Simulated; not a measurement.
## Geometry relaxation of C (part 1 of 2)

C (Fd-3m, 2 atoms in the cell), computed with DFT LDA, scalar-relativistic, plane waves, PAW, no spin polarisation.

The structure derives from an entry of the Crystallography Open Database. It belongs to a series of runs on one base structure; here: relaxed at 35 GPa. Figures and captions count atoms from 1; the log counts them from 0 in places.

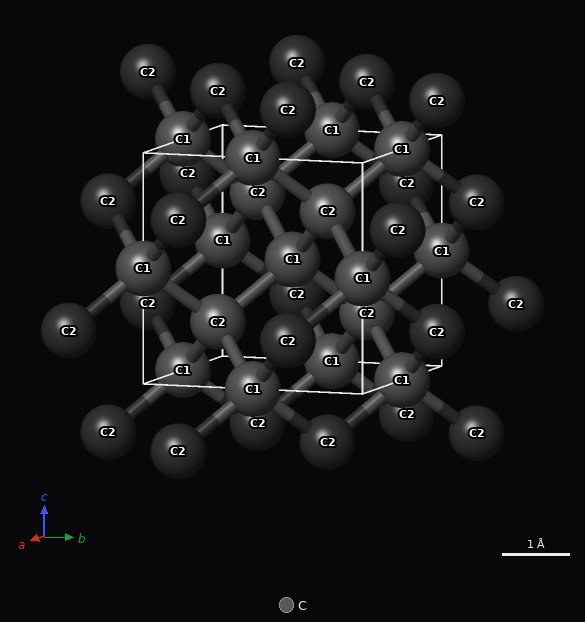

Figure 1. The structure as given in the input (ball-and-stick view of the cell 4 times as large as that of the calculation, set on its symmetry axes, seen slightly off an axis; neighbours outside the cell are drawn fainter; atoms are numbered from 1 in the order of the input).

Input
```yaml
crystal:
  lattice:
    - [0.0, 1.7447528145, 1.7447528145]
    - [1.7447528145, 0.0, 1.7447528145]
    - [1.7447528145, 1.7447528145, 0.0]
  atoms:
    - { symbol: C, position: [0.5, 0.5, 0.5] }
    - { symbol: C, position: [0.75, 0.75, 0.75] }
basis:
  ecutwfc: 420
kpoints:
  mp_grid: { grid: [12, 12, 12] }
hamiltonian:
  xc: lda
scf:
  occupations: { method: fixed }
output:
  forces: true
  stress: true
  eigenvalues: true
relax:
  adjacent_minimum: "off"
  f_tol: 0.001
  max_steps: 60
  cell: { stress_tol: 0.02, p_target: 35.0 }
```

Run on 1 thread of Intel Xeon @ 2.50GHz (Skylake/Cascade Lake), 32 GiB of memory available, shared host.

Launch command:
```bash
dft run input.yaml --threads 1 --pin off --max-ram 3072MiB --backend cpu --events-out ev --progress --plain --runs-dir out
```

The program's output
```
Engine: dft, x86_64-unknown-linux-gnu
Pseudopotentials: kind: paw
Pseudopotential: C, paw, valence charge 4, recommended cutoff 420 eV (normal), C.paw
Functional definition: SPW92
  exchange = slater_x
  correlation = pw_c
Crystal: 2 atoms, lattice volume = 10.623 Å³
Basis set: ecut = 420 eV, 181 PW (Γ)
Bands: 8, of which v1, the nominal top of the filled ones, is band 4 counted from 1 (3 counted from 0)
Symmetry: 48 space group operations
Space group: Fd-3m (ITA 227), of the structure as read, at distance tolerance 2.2e-5 Å
k-points: 72 of 1728
Non-local potential: C, projectors of the file, l = 0: 2, l = 1: 2, l = 2: 1
PAW form: soft (Blöchl's): semilocal exchange-correlation on the pseudo side does not see the compensation charge
PAW frozen core: C, regenerated for the run's functional, and the local potential with it (the file was generated under x = pbe(κ = 0.804, μ = 0.2195149727645171), c = pbe(β = 0.06672455060314922))
PAW one-centre angular grid: C, 110 points (default); XC on 64 Gauss nodes
Initial density: superposition of atomic densities (neutral atoms: chi_scale 0, normalization atom), corrected by the library's trained network
Initial wavefunctions: pseudopotential atomic-orbital guess
Functional: x = slater, c = lda
SCF iter   1: F=—  HF=-485.964775 eV  |F-HF|=—  |Δ(HF+E_count)|=         —  Δρ=8.08e-3  dr2=2.93e-3  ethr=1.77e-3  ⟨swp⟩=3.9  Hψ=3399  notcnv=0  defer=119
preconditioner: auto → none  [insulator: Δε(μ)=4.274 eV  Ē_g=20.461 eV  n_scr=0 (ndim 8)  ℏωp=32.2 eV  f_vac=0.000  ε∞_Penn≈3.5]
SCF iter   2: F=—  HF=-485.964024 eV  |F-HF|=—  |Δ(HF+E_count)|=   7.51e-4  Δρ=3.76e-3  dr2=5.64e-4  ethr=3.66e-5  ⟨swp⟩=1.1  Hψ=1162  notcnv=0  defer=118
SCF iter   3: F=—  HF=-485.963866 eV  |F-HF|=—  |Δ(HF+E_count)|=   1.58e-4  Δρ=1.84e-4  dr2=1.22e-6  ethr=7.05e-6  ⟨swp⟩=1.1  Hψ=585  notcnv=0  defer=132
SCF iter   4: F=—  HF=-485.963865 eV  |F-HF|=—  |Δ(HF+E_count)|=   6.47e-7  Δρ=2.35e-5  dr2=3.48e-8  ethr=1.52e-8  ⟨swp⟩=2.2  Hψ=847  notcnv=0
iter 5 did not close the SCF: its close was put off for the readings that it lacked (scf_convergence_deferred on its scf_iter line)
SCF iter   5: F=-485.963865 eV  HF=-485.963865 eV  |F-HF|=3.06e-9  |Δ(HF+E_count)|=   3.65e-9  Δρ=7.48e-6  dr2=5.10e-9  ethr=4.34e-10  ⟨swp⟩=2.0  Hψ=864  notcnv=0
SCF iter   6: F=-485.963865 eV  HF=-485.963865 eV  |F-HF|=3.59e-10  |Δ(HF+E_count)|=   1.98e-9  Δρ=2.56e-6  dr2=6.05e-10  ethr=6.38e-11  ⟨swp⟩=2.3  Hψ=2623  notcnv=0
SCF 1 converged in 6 iterations: F = -485.963865 eV  dr2 = 6.05e-10
  greatest PAW one-centre occupation: 0.647 electrons in one spin orbital (limit 2), on the C atom at site 1 (counted from 0), in its partial waves of l = 0
relax step   1: F+E_penalty+E_count = -485.96386542 eV  Δ(F+E_penalty+E_count) = +0.000e0 eV  max|allowed force component| = 4.626e-17 eV/Å  Δτ_max = 0.0000 Å  P = +17.995 GPa  Ω = 10.623 Å³  (6 SCF iters, dr2 threshold 1.00e-7 eV, accepted)
Crystal: 2 atoms, lattice volume = 10.410 Å³
Initial density: handed on by an earlier stage of this run
Initial wavefunctions: those handed on with the density
iter 1 solved again at ethr=4.09e-5 eV; its pass at ethr=3.10e-3 eV (dr2=3.27e-3 eV) is discarded
SCF iter   1: F=—  HF=-485.935801 eV  |F-HF|=—  |Δ(HF+E_count)|=         —  Δρ=6.12e-3  dr2=3.21e-3  ethr=4.09e-5  ⟨swp⟩=1.0  Hψ=3880  notcnv=0  defer=44
preconditioner: auto → none  [insulator: Δε(μ)=4.381 eV  Ē_g=20.778 eV  n_scr=0 (ndim 8)  ℏωp=32.6 eV  f_vac=0.000  ε∞_Penn≈3.5]
SCF iter   2: F=—  HF=-485.934528 eV  |F-HF|=—  |Δ(HF+E_count)|=   1.27e-3  Δρ=2.02e-3  dr2=3.61e-4  ethr=4.01e-5  ⟨swp⟩=3.0  Hψ=1001  notcnv=0  defer=141
SCF iter   3: F=—  HF=-485.934383 eV  |F-HF|=—  |Δ(HF+E_count)|=   1.44e-4  Δρ=1.47e-4  dr2=7.73e-7  ethr=4.52e-6  ⟨swp⟩=2.4  Hψ=1002  notcnv=0  defer=141
SCF iter   4: F=—  HF=-485.934383 eV  |F-HF|=—  |Δ(HF+E_count)|=   9.96e-8  Δρ=5.07e-6  dr2=8.05e-10  ethr=2.50e-9  ⟨swp⟩=5.4  Hψ=2946  notcnv=0
SCF iter   5: F=-485.934383 eV  HF=-485.934383 eV  |F-HF|=2.50e-12  |Δ(HF+E_count)|=  6.88e-10  Δρ=4.65e-7  dr2=4.88e-12  ethr=1.01e-11  ⟨swp⟩=1.0  Hψ=1619  notcnv=0
SCF 2 converged in 5 iterations: F = -485.934383 eV  dr2 = 4.88e-12
  greatest PAW one-centre occupation: 0.651 electrons in one spin orbital (limit 2), on the C atom at site 1 (counted from 0), in its partial waves of l = 0
relax step   2: F+E_penalty+E_count = -485.93438328 eV  Δ(F+E_penalty+E_count) = +2.948e-2 eV  max|allowed force component| = 1.850e-16 eV/Å  Δτ_max = 0.0000 Å  P = +29.351 GPa  Ω = 10.410 Å³  energy of the carried Pulay correction = +1.752e-3 eV  (5 SCF iters, dr2 threshold 2.00e-7 eV, accepted)
Crystal: 2 atoms, lattice volume = 10.308 Å³
iter 1 solved again at ethr=1.01e-5 eV; its pass at ethr=3.10e-3 eV (dr2=8.05e-4 eV) is discarded
SCF iter   1: F=—  HF=-485.914978 eV  |F-HF|=—  |Δ(HF+E_count)|=         —  Δρ=3.06e-3  dr2=7.89e-4  ethr=1.01e-5  ⟨swp⟩=1.2  Hψ=3782  notcnv=0  defer=45
preconditioner: auto → none  [insulator: Δε(μ)=4.390 eV  Ē_g=20.928 eV  n_scr=0 (ndim 8)  ℏωp=32.7 eV  f_vac=0.000  ε∞_Penn≈3.4]
SCF iter   2: F=—  HF=-485.914665 eV  |F-HF|=—  |Δ(HF+E_count)|=   3.12e-4  Δρ=1.01e-3  dr2=8.92e-5  ethr=9.86e-6  ⟨swp⟩=3.0  Hψ=1000  notcnv=0  defer=141
SCF iter   3: F=—  HF=-485.914630 eV  |F-HF|=—  |Δ(HF+E_count)|=   3.53e-5  Δρ=7.40e-5  dr2=1.93e-7  ethr=2.50e-9  ⟨swp⟩=5.2  Hψ=3665  notcnv=0
SCF iter   4: F=-485.914630 eV  HF=-485.914630 eV  |F-HF|=1.02e-10  |Δ(HF+E_count)|=   9.50e-8  Δρ=2.14e-6  dr2=1.71e-10  ethr=2.41e-9  ⟨swp⟩=3.1  Hψ=2583  notcnv=0
SCF 3 converged in 4 iterations: F = -485.914630 eV  dr2 = 1.71e-10
  greatest PAW one-centre occupation: 0.653 electrons in one spin orbital (limit 2), on the C atom at site 1 (counted from 0), in its partial waves of l = 0
relax step   3: F+E_penalty+E_count = -485.91463020 eV  Δ(F+E_penalty+E_count) = +1.975e-2 eV  max|allowed force component| = 2.128e-16 eV/Å  Δτ_max = 0.0000 Å  P = +35.194 GPa  Ω = 10.308 Å³  energy of the carried Pulay correction = +2.611e-3 eV  (4 SCF iters, dr2 threshold 2.00e-7 eV, accepted)
Crystal: 2 atoms, lattice volume = 10.311 Å³
iter 1 solved again at ethr=1.10e-8 eV; its pass at ethr=3.10e-3 eV (dr2=8.78e-7 eV) is discarded
SCF iter   1: F=—  HF=-485.915341 eV  |F-HF|=—  |Δ(HF+E_count)|=         —  Δρ=1.01e-4  dr2=8.60e-7  ethr=1.10e-8  ⟨swp⟩=1.0  Hψ=3734  notcnv=0
preconditioner: auto → none  [insulator: Δε(μ)=4.371 eV  Ē_g=20.922 eV  n_scr=0 (ndim 8)  ℏωp=32.7 eV  f_vac=0.000  ε∞_Penn≈3.4]
SCF iter   2: F=—  HF=-485.915341 eV  |F-HF|=—  |Δ(HF+E_count)|=   3.42e-7  Δρ=3.34e-5  dr2=9.73e-8  ethr=1.07e-8  ⟨swp⟩=2.0  Hψ=851  notcnv=0
SCF iter   3: F=-485.915341 eV  HF=-485.915341 eV  |F-HF|=5.97e-11  |Δ(HF+E_count)|=   3.96e-8  Δρ=2.44e-6  dr2=2.09e-10  ethr=1.18e-9  ⟨swp⟩=5.0  Hψ=2595  notcnv=0
SCF 4 converged in 3 iterations: F = -485.915341 eV  dr2 = 2.09e-10
relax step   4: F+E_penalty+E_count = -485.91534093 eV  Δ(F+E_penalty+E_count) = -7.107e-4 eV  max|allowed force component| = 2.220e-16 eV/Å  Δτ_max = 0.0000 Å  P = +34.998 GPa  Ω = 10.311 Å³  energy of the carried Pulay correction = +2.582e-3 eV  (3 SCF iters, dr2 threshold 9.45e-8 eV, accepted)
Initial wavefunctions: pseudopotential atomic-orbital guess (no wavefunctions were taken with the density)
iter 1 solved again at ethr=2.46e-8 eV; its pass at ethr=3.10e-3 eV (dr2=1.97e-6 eV) is discarded
SCF iter   1: F=—  HF=-485.913129 eV  |F-HF|=—  |Δ(HF+E_count)|=         —  Δρ=2.69e-4  dr2=1.04e-6  ethr=2.46e-8  ⟨swp⟩=2.7  Hψ=4969  notcnv=0  defer=124
preconditioner: auto → none  [insulator: Δε(μ)=4.372 eV  Ē_g=20.923 eV  n_scr=0 (ndim 8)  ℏωp=32.7 eV  f_vac=0.000  ε∞_Penn≈3.4]
SCF iter   2: F=—  HF=-485.913127 eV  |F-HF|=—  |Δ(HF+E_count)|=   1.11e-6  Δρ=1.32e-4  dr2=2.26e-7  ethr=1.29e-8  ⟨swp⟩=1.0  Hψ=576  notcnv=0  defer=12
SCF iter   3: F=—  HF=-485.913128 eV  |F-HF|=—  |Δ(HF+E_count)|=   1.30e-7  Δρ=6.96e-6  dr2=5.89e-10  ethr=2.83e-9  ⟨swp⟩=1.7  Hψ=741  notcnv=0  defer=13
SCF iter   4: F=—  HF=-485.913128 eV  |F-HF|=—  |Δ(HF+E_count)|=  5.66e-10  Δρ=5.48e-7  dr2=7.07e-12  ethr=7.36e-12  ⟨swp⟩=1.3  Hψ=652  notcnv=0  defer=13
SCF iter   5: F=-485.913128 eV  HF=-485.913128 eV  |F-HF|=5.68e-14  |Δ(HF+E_count)|=  6.25e-13  Δρ=1.84e-8  dr2=1.20e-14  ethr=1.00e-12  ⟨swp⟩=6.2  Hψ=2748  notcnv=0
SCF 5 converged in 5 iterations: F = -485.913128 eV  dr2 = 1.20e-14
relax step   5: F+E_penalty+E_count = -485.91312761 eV  Δ(F+E_penalty+E_count) = +2.213e-3 eV  max|allowed force component| = 1.850e-16 eV/Å  Δτ_max = 0.0000 Å  P = +34.647 GPa  Ω = 10.311 Å³  stress off target by 3.53e-1 GPa  SCF on the basis re-selected at this cell (its energy is not comparable with the rows above)  (5 SCF iters)
basis re-selected at this cell: Δ(F+E_penalty+E_count) = +2.213e-3 eV, ΔP = -0.351 GPa vs the last step (what re-selecting the basis moved, of the pressure what is left beyond the Pulay correction that the steps carried, after the strain that the cell walked since its last selection, with what the two solves' SCF thresholds leave and, on support functions, any second-order correction that the steps lacked; it is no measure of the basis error at this ecutwfc). This SCF's stress stands 3.53e-1 GPa from its target on what of the cell is left free (relax.cell.stress_tol is 2.00e-2 GPa) and its largest allowed force component is 1.85e-16 eV/Å (relax.f_tol is 1.00e-3 eV/Å): not within both, so this SCF does not close the relaxation
Crystal: 2 atoms, lattice volume = 10.305 Å³
iter 1 solved again at ethr=3.62e-8 eV; its pass at ethr=3.10e-3 eV (dr2=2.89e-6 eV) is discarded
SCF iter   1: F=—  HF=-485.911861 eV  |F-HF|=—  |Δ(HF+E_count)|=         —  Δρ=1.83e-4  dr2=2.83e-6  ethr=3.62e-8  ⟨swp⟩=1.0  Hψ=3729  notcnv=0
preconditioner: auto → none  [insulator: Δε(μ)=4.375 eV  Ē_g=20.932 eV  n_scr=0 (ndim 8)  ℏωp=32.7 eV  f_vac=0.000  ε∞_Penn≈3.4]
SCF iter   2: F=—  HF=-485.911860 eV  |F-HF|=—  |Δ(HF+E_count)|=   1.12e-6  Δρ=6.05e-5  dr2=3.20e-7  ethr=3.54e-8  ⟨swp⟩=2.0  Hψ=853  notcnv=0
SCF iter   3: F=-485.911859 eV  HF=-485.911859 eV  |F-HF|=3.19e-10  |Δ(HF+E_count)|=   1.27e-7  Δρ=4.44e-6  dr2=6.93e-10  ethr=2.50e-9  ⟨swp⟩=5.0  Hψ=2906  notcnv=0
SCF 6 converged in 3 iterations: F = -485.911859 eV  dr2 = 6.93e-10
relax step   6: F+E_penalty+E_count = -485.91185948 eV  Δ(F+E_penalty+E_count) = +1.268e-3 eV  max|allowed force component| = 2.128e-16 eV/Å  Δτ_max = 0.0000 Å  P = +34.998 GPa  Ω = 10.305 Å³  energy of the carried Pulay correction = +4.926e-5 eV  (3 SCF iters, dr2 threshold 2.00e-7 eV, accepted)
iter 1 solved again at ethr=7.52e-9 eV; its pass at ethr=3.10e-3 eV (dr2=6.02e-7 eV) is discarded
SCF iter   1: F=—  HF=-485.911851 eV  |F-HF|=—  |Δ(HF+E_count)|=         —  Δρ=4.83e-6  dr2=7.67e-10  ethr=7.52e-9  ⟨swp⟩=2.5  Hψ=5011  notcnv=0  defer=124
preconditioner: auto → none  [insulator: Δε(μ)=4.374 eV  Ē_g=20.932 eV  n_scr=0 (ndim 8)  ℏωp=32.7 eV  f_vac=0.000  ε∞_Penn≈3.4]
SCF iter   2: F=—  HF=-485.911851 eV  |F-HF|=—  |Δ(HF+E_count)|=  1.63e-10  Δρ=2.32e-6  dr2=1.79e-10  ethr=9.58e-12  ⟨swp⟩=1.8  Hψ=667  notcnv=0  defer=124
SCF iter   3: F=-485.911851 eV  HF=-485.911851 eV  |F-HF|=0.00e0  |Δ(HF+E_count)|=  7.86e-11  Δρ=9.43e-8  dr2=3.50e-13  ethr=1.00e-12  ⟨swp⟩=6.4  Hψ=3412  notcnv=0
SCF 7 converged in 3 iterations: F = -485.911851 eV  dr2 = 3.50e-13
relax step   7: F+E_penalty+E_count = -485.91185074 eV  Δ(F+E_penalty+E_count) = +8.741e-6 eV  max|allowed force component| = 1.642e-16 eV/Å  Δτ_max = 0.0000 Å  P = +34.995 GPa  Ω = 10.305 Å³  stress off target by 4.79e-3 GPa  SCF on the basis re-selected at this cell (its energy is not comparable with the rows above)  (3 SCF iters)
```

The LDA cell relaxation behind this (2 atoms in its input) took 4.3 s (wall time) on one thread of Intel Xeon Platinum 8259CL (Skylake/Cascade Lake). The machine was shared, and the program was a development build.
